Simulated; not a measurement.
The calculation's input:

```
crystal:
  lattice:
    - [3.2095397729, 0.0, 0.0]
    - [-1.6047698865, 2.7795429778, 0.0]
    - [0.0, 0.0, 17.9948473259]
  atoms:
    - { symbol: Mo, position: [0.0, 0.0, 0.0] }
    - { symbol: S, position: [0.3333333333, 0.6666666667, 0.0899177426] }
    - { symbol: S, position: [0.3333333333, 0.6666666667, 0.9100822574] }
basis:
  ecutwfc: 420
kpoints:
  mp_grid: { grid: [12, 12, 2] }
hamiltonian:
  xc: lda
  pseudopotentials: { kind: paw, paw: { folder: soft_1 } }
  dispersion: d3bj
scf:
  occupations: { method: gaussian, width: 0.05 }
output:
  forces: true
  stress: true
  eigenvalues: true
  write_density: true
  write_potential: true
  elf: true
  volumetric_format: npy
```

Launched as:

```sh
dft run input.yaml --threads 1 --pin off --max-ram 2048MiB --backend cpu --events-out ev --progress --plain --runs-dir out
```

Below, planes, directions and counts refer to the conventional cell (a = 3.21 Å, b = 3.21 Å, c = 17.99 Å, α = 90.00°, β = 90.00°, γ = 120.00°).

Space group P-6m2; a structure from a database of computed crystals, not necessarily the ambient phase; not relaxed (largest force 1.7 eV/Å); computed pressure about −5 GPa in this cell; computed without spin polarisation; PAW files of the earlier set (soft_1).

Level of theory: DFT LDA+D3(BJ), scalar-relativistic, plane waves, PAW.

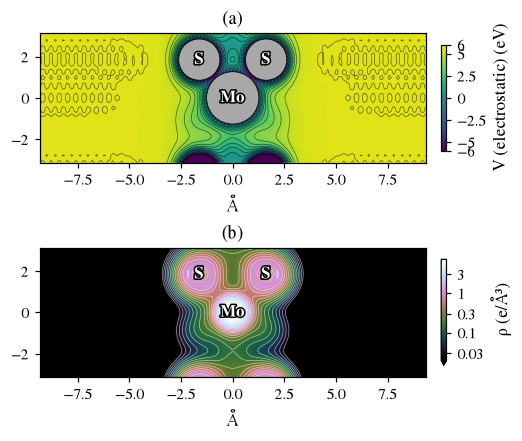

MoS2. (a) electrostatic potential energy of an electron; (b) valence pseudo-density on the (110) plane of the conventional cell. Grey discs cover the atomic cores in the potential map.

Core electrons are frozen (PAW), and the valence fields are smoothed inside the atomic spheres.

Describe what can be read from this map.

- The section cuts through Mo and S sites.
- Mo–S (2.46 Å): the density is about 0.55 e/Å³ at the midpoint.
- The density dies away to nearly zero in the voids.
- Outside the cores the potential energy rises away from the atoms and is highest about 2.6 Å from the nearest atoms; its zero is arbitrary.

Does the calculation make it a metal, or give it a gap?

It is gapped, with a Kohn–Sham gap of 1.7 eV on the k-point mesh, an upper bound to the gap of this method.

Cost: the LDA+D3(BJ) single point behind this (3 atoms in its input) took 28 s on one thread of Arm Neoverse N1, with a peak memory of 0.37 GiB. The host was shared, so the time is rough. The program was a development build.
